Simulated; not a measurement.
# Carriers in CSO, part 2 of 4

Aim: where do the bands of CSO have their extrema, how heavy are electrons and holes, and what Seebeck coefficient follows?

DFT PBEsol, scalar-relativistic, plane waves, PAW; PAW set soft_1.

So far, gap on the ground-state mesh (eV): step 2 (a first look on a coarse mesh) 4.92; step 3 (relaxing cell and atoms, k-mesh 6×6×6) 4.91.

### 4. Relaxing the structure

Band edges move by tens of meV for each per cent of volume, so cell and ions are relaxed before anything is read from the bands.

Input file input.yaml:

```yaml
crystal:
  lattice:
    - [2.6935898669, -3.4666207042, -0.0037624703]
    - [2.6935898669, 3.4666207042, -0.0037624703]
    - [-0.9702281848, 0.0, 4.108365558]
  atoms:
    - { symbol: C, position: [0.580829272, 0.580829272, 0.2492247495] }
    - { symbol: S, position: [0.3181796235, 0.3181796235, 0.996395911] }
    - { symbol: O, position: [0.7768021046, 0.7768021046, 0.4376583394] }
kpoints:
  mp_grid: { grid: [6, 6, 6] }
hamiltonian:
  xc: pbesol
  pseudopotentials: { kind: paw, paw: { folder: soft_1 }, xc_functional: pbe }
scf:
  occupations: { method: gaussian, width: 0.02 }
output:
  forces: true
  stress: true
  eigenvalues: true
  write_density: true
  write_potential: true
  elf: true
  volumetric_format: npy
relax:
  adjacent_minimum: "off"
  f_tol: 0.005
  max_steps: 80
  cell: { stress_tol: 0.05 }
```

The run is started by

```console
> dft run input.yaml --threads 4 --pin off --max-ram 10240MiB --backend cpu --events-out ev --progress --plain --runs-dir out
```

Numbers of over 12 decimals in the logs are rounded to 6 here.

Log:

```text
[...]
Crystal: 3 atoms, lattice volume = 76.700 Å³
Basis set: ecut = 420 eV, 1489 PW (Γ), exchange–correlation on 60×60×60 points (8 copies of the dense FFT grid, shifted against one another)
Bands: 12, of which v1, the nominal top of the filled ones, is band 8 counted from 1 (7 counted from 0)
Symmetry: 2 space group operations
[...]
k-points: 68 of 216 (time reversal used)
[...]
SCF iter   1: F=—  HF=-1692.059790 eV  |F-HF|=—  |Δ(HF+E_count)|=         —  Δρ=5.72e-2  dr2=2.43e0  ethr=3.10e-3  ⟨swp⟩=7.2  Hψ=6625  notcnv=0
[...]
SCF iter   9: F=-1691.297044 eV  HF=-1691.297044 eV  |F-HF|=7.75e-9  |Δ(HF+E_count)|=   2.32e-8  Δρ=5.53e-6  dr2=1.95e-8  ethr=6.25e-10  ⟨swp⟩=12.9  Hψ=7102  notcnv=0
SCF 1 converged in 9 iterations: F = -1691.297044 eV  dr2 = 1.95e-8
[...]
relax step   1: F+E_penalty+E_count = -1691.29704367 eV  Δ(F+E_penalty+E_count) = +0.000e0 eV  max|allowed force component| = 4.026e-2 eV/Å  Δτ_max = 0.0000 Å  P = -0.059 GPa  Ω = 76.700 Å³  (9 SCF iters, dr2 threshold 1.00e-7 eV, accepted)
Crystal: 3 atoms, lattice volume = 76.422 Å³
Basis set: ecut = 420 eV, 1481 PW (Γ), exchange–correlation on 60×60×60 points (8 copies of the dense FFT grid, shifted against one another)
[...]
SCF iter   6: F=-1691.297552 eV  HF=-1691.297552 eV  |F-HF|=9.58e-10  |Δ(HF+E_count)|=   1.66e-8  Δρ=2.17e-6  dr2=2.22e-9  ethr=6.33e-10  ⟨swp⟩=10.0  Hψ=5337  notcnv=0
SCF 2 converged in 6 iterations: F = -1691.297552 eV  dr2 = 2.22e-9
relax step   2: F+E_penalty+E_count = -1691.29755185 eV  Δ(F+E_penalty+E_count) = -5.082e-4 eV  max|allowed force component| = 1.655e-2 eV/Å  Δτ_max = 0.0024 Å  P = -0.050 GPa  Ω = 76.422 Å³  energy of the carried Pulay correction = +2.788e-4 eV  (6 SCF iters, dr2 threshold 1.01e-7 eV, accepted)
Crystal: 3 atoms, lattice volume = 74.755 Å³
Basis set: ecut = 420 eV, 1451 PW (Γ), exchange–correlation on 60×60×60 points (8 copies of the dense FFT grid, shifted against one another)
[...]
SCF iter   7: F=-1691.299964 eV  HF=-1691.299964 eV  |F-HF|=1.44e-8  |Δ(HF+E_count)|=   3.17e-8  Δρ=4.89e-6  dr2=1.77e-8  ethr=1.71e-10  ⟨swp⟩=12.0  Hψ=6561  notcnv=0
SCF 3 converged in 7 iterations: F = -1691.299964 eV  dr2 = 1.77e-8
relax step   3: F+E_penalty+E_count = -1691.29996383 eV  Δ(F+E_penalty+E_count) = -2.412e-3 eV  max|allowed force component| = 4.575e-2 eV/Å  Δτ_max = 0.0062 Å  P = +0.035 GPa  Ω = 74.755 Å³  energy of the carried Pulay correction = +1.975e-3 eV  (7 SCF iters, dr2 threshold 2.74e-8 eV, accepted)
[...]
relax step   4: F+E_penalty+E_count = -1691.30018597 eV  Δ(F+E_penalty+E_count) = -2.221e-4 eV  max|allowed force component| = 2.465e-2 eV/Å  Δτ_max = 0.0074 Å  P = +0.025 GPa  Ω = 74.588 Å³  energy of the carried Pulay correction = +2.147e-3 eV  (5 SCF iters, dr2 threshold 1.31e-7 eV, accepted)
[...]
relax step   5: F+E_penalty+E_count = -1691.30021663 eV  Δ(F+E_penalty+E_count) = -3.066e-5 eV  max|allowed force component| = 1.749e-3 eV/Å  Δτ_max = 0.0009 Å  P = +0.007 GPa  Ω = 74.581 Å³  energy of the carried Pulay correction = +2.155e-3 eV  (4 SCF iters, dr2 threshold 3.80e-8 eV, accepted)
[...]
relax step   6: F+E_penalty+E_count = -1691.29857447 eV  Δ(F+E_penalty+E_count) = +1.642e-3 eV  max|allowed force component| = 1.668e-3 eV/Å  Δτ_max = 0.0000 Å  P = -0.032 GPa  Ω = 74.581 Å³  stress off target by 5.86e-2 GPa  SCF on the basis re-selected at this cell (its energy is not comparable with the rows above)  (8 SCF iters)
[...]
relax step   7: F+E_penalty+E_count = -1691.29975935 eV  Δ(F+E_penalty+E_count) = -1.185e-3 eV  max|allowed force component| = 8.337e-3 eV/Å  Δτ_max = 0.0065 Å  P = +0.014 GPa  Ω = 73.717 Å³  energy of the carried Pulay correction = +9.425e-4 eV  (8 SCF iters, dr2 threshold 8.59e-9 eV, accepted)
[...]
relax step   8: F+E_penalty+E_count = -1691.29982142 eV  Δ(F+E_penalty+E_count) = -6.207e-5 eV  max|allowed force component| = 5.502e-3 eV/Å  Δτ_max = 0.0024 Å  P = +0.001 GPa  Ω = 73.653 Å³  energy of the carried Pulay correction = +9.852e-4 eV  (6 SCF iters, dr2 threshold 4.34e-9 eV, accepted)
[...]
relax step   9: F+E_penalty+E_count = -1691.29981019 eV  Δ(F+E_penalty+E_count) = +1.123e-5 eV  max|allowed force component| = 4.603e-3 eV/Å  Δτ_max = 0.0026 Å  P = +0.006 GPa  Ω = 73.641 Å³  energy of the carried Pulay correction = +9.540e-4 eV  (7 SCF iters, dr2 threshold 1.89e-9 eV, accepted)
[...]
SCF iter   8: F=-1691.298965 eV  HF=-1691.298965 eV  |F-HF|=1.00e-11  |Δ(HF+E_count)|=  6.41e-11  Δρ=1.48e-7  dr2=1.88e-11  ethr=1.00e-12  ⟨swp⟩=6.1  Hψ=4720  notcnv=0
SCF 10 converged in 8 iterations: F = -1691.298965 eV  dr2 = 1.88e-11
relax step  10: F+E_penalty+E_count = -1691.29896451 eV  Δ(F+E_penalty+E_count) = +8.457e-4 eV  max|allowed force component| = 4.517e-3 eV/Å  Δτ_max = 0.0000 Å  P = -0.004 GPa  Ω = 73.641 Å³  stress off target by 3.38e-2 GPa  SCF on the basis re-selected at this cell (its energy is not comparable with the rows above)  (8 SCF iters)
[...]
SCF converged after 8 iterations
Free energy (F): -1691.298965 eV
[...]
Internal energy: -1691.298965 eV  (E = F + TS)
E sigma→0 (E₀):  -1691.298965 eV
Fermi energy:    0.892008 eV
[...]
--- Forces (eV/Å), atoms counted from 1 ---
  atom   1  C     -0.00357133    -0.00000000    -0.00340742
  atom   2  S     -0.00094639     0.00000000    -0.00094871
  atom   3  O      0.00451703     0.00000000     0.00435548
  max |Σ_I F_I| component: 6.90e-7 eV/Å
--- Stress (GPa, compression-positive) ---
        0.016270       0.000000      -0.002852
        0.000000      -0.033794      -0.000000
       -0.002857      -0.000000       0.005606
  P = ⅓ Tr σ = -0.0040 GPa (-0.040 kbar)
--- Band table (eV; the first three rows and the last of 68) ---
  k-point 0: bands = [... 4 lower, -5.8025, -5.5881, -1.6957, -1.6763, 3.3564, 3.3718, 4.0439, 6.9938]
  k-point 1: bands = [... 4 lower, -5.8254, -5.6854, -1.7820, -1.6617, 3.3975, 3.4835, 4.5372, 6.9696]
  k-point 2: bands = [... 4 lower, -5.8344, -5.8285, -1.9747, -1.5923, 3.4795, 3.8159, 5.5984, 6.9419]
  k-point 67: bands = [... 4 lower, -6.1461, -6.0981, -2.1132, -2.0710, 4.1504, 4.1849, 5.9887, 7.9031]
--- Relaxed structure (8 steps of the walk, 8 accepted, 2 SCFs on fresh bases) ---
[...]
cell:  # Å, volume = 73.6414 Å³
    - [2.732449, -3.321229, -0.026701]
    - [2.732449, 3.321229, -0.026701]
    - [-1.019270, 9.119249141472863e-18, 4.067296]
  atoms:
    - { symbol: C, position: [0.580729, 0.580729, 0.249669] }
    - { symbol: S, position: [0.318961, 0.318961, 0.990764] }
    - { symbol: O, position: [0.776121, 0.776121, 0.442846] }
```

Elapsed: 23 s, on 4 threads of Arm Neoverse V1, shared host; peak memory 0.43 GiB.

The steps of the relaxation:

| step | energy less that of the first step (eV) | largest force component (eV/Å) | pressure (GPa) | volume (Å³) |
| --- | --- | --- | --- | --- |
| 1 | 0.0000 | 0.0403 | -0.06 | 76.70 |
| 2 | -0.0005 | 0.0166 | -0.05 | 76.42 |
| 3 | -0.0029 | 0.0457 | 0.03 | 74.76 |
| 4 | -0.0031 | 0.0246 | 0.03 | 74.59 |
| 5 | -0.0032 | 0.0017 | 0.01 | 74.58 |
| 6* | -0.0015 | 0.0017 | -0.03 | 74.58 |
| 7 | -0.0027 | 0.0083 | 0.01 | 73.72 |
| 8 | -0.0028 | 0.0055 | 0.00 | 73.65 |
| 9 | -0.0028 | 0.0046 | 0.01 | 73.64 |
| 10* | -0.0019 | 0.0045 | 0.00 | 73.64 |

Relaxation steps marked * repeat the geometry before them on a plane-wave basis chosen anew for their cell, so energy and pressure can jump there.

The run keeps the 2 symmetry operations that it works with, so distortions that break them were not tested.

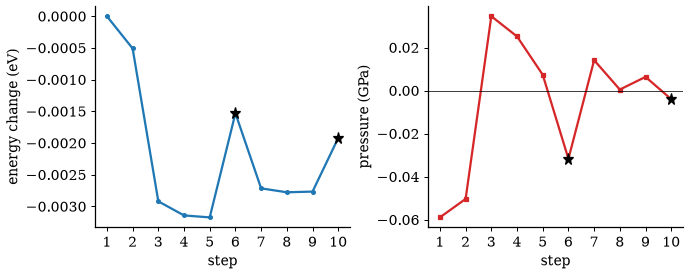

Energy and pressure along the relaxation. Stars mark steps on a basis chosen anew.

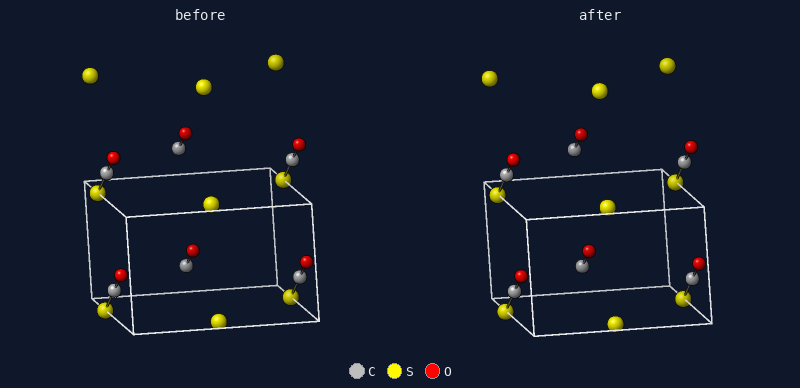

Before and after, at one scale. Bonds to atoms that aren't drawn are left out.

| cell as run | before | after | change |
| --- | --- | --- | --- |
| a (Å) | 4.390 | 4.301 | -2.0 % |
| b (Å) | 4.390 | 4.301 | -2.0 % |
| c (Å) | 4.221 | 4.193 | -0.7 % |
| α (°) | 98.16 | 99.23 | +1.1 % |
| β (°) | 98.16 | 99.23 | +1.1 % |
| γ (°) | 104.31 | 101.11 | -3.1 % |
| volume (Å³/atom) | 25.57 | 24.55 | -4.0 % |

The atoms that moved most (Å, as changes of fractional coordinates times the final cell):

| atom | dx | dy | dz | length |
| --- | --- | --- | --- | --- |
| S2 | 0.010 | 0.000 | -0.023 | 0.025 |
| O3 | -0.009 | 0.000 | 0.021 | 0.023 |

Final coordinates:

```
C S O
1.0
     2.73245   -3.32123   -0.02670
     2.73245    3.32123   -0.02670
    -1.01927    0.00000    4.06730
C S O
1 1 1
Direct
  0.58073 0.58073 0.24967
  0.31896 0.31896 0.99076
  0.77612 0.77612 0.44285
```

Numbers from this step:

```yaml
free_energy: -1691.2990 eV
pressure: -0.003973 GPa
energy_per_atom: -563.7663 eV
volume_per_atom: 24.55 Å³/atom
cbm_k: 0.1667, -0.1667, 0
gap_on_the_ground_state_mesh: 4.868 eV
direct_gap_on_the_ground_state_mesh: 5.006 eV
```

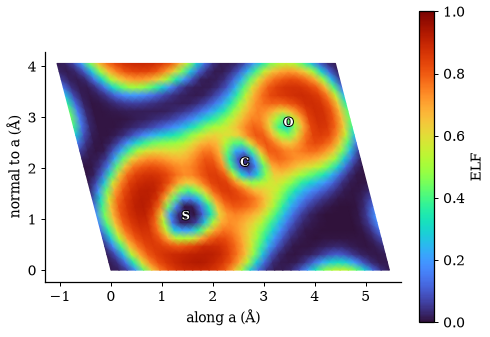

ELF in the ac plane of the conventional cell at fractional y = 0.000, with atoms of C and S and O within 0.2 Å of it. It is the smooth field of the valence electrons, not physical close to the nuclei. The map starts off the cell's origin, so that atoms lie inside it.

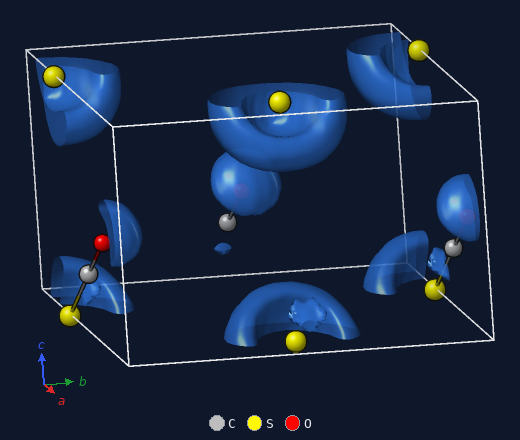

Surface of ELF = 0.85. Bonds to atoms that aren't drawn are left out.

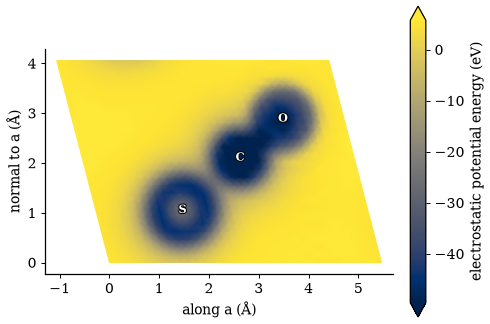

Electrostatic potential energy in the ac plane of the conventional cell at fractional y = 0.000, with atoms of C and S and O within 0.2 Å of it. With pseudopotentials it is smooth inside the atoms' cores, unlike the true potential. The map starts off the cell's origin, so that atoms lie inside it.

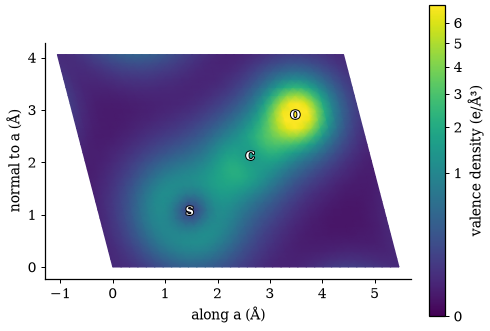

Valence density in the ac plane of the conventional cell at fractional y = 0.000, with atoms of C and S and O within 0.2 Å of it. It is the smooth field of the valence electrons, not physical close to the nuclei. The map starts off the cell's origin, so that atoms lie inside it. The colour scale is stretched toward low values.

(Continued in part 3 of 4.)

[Launcher and loader lines and one remark on files are left out of these logs.]

[Logs are printed without paths, hosts, clocks, repeated set-up lines and the standing remarks that a program may print on its own settings, such as how far it seeks lower states.]

[Hosts, paths, dates, database ids (printed as entryN), source tags and the programs' standing remarks are cut or masked in the printed files.]
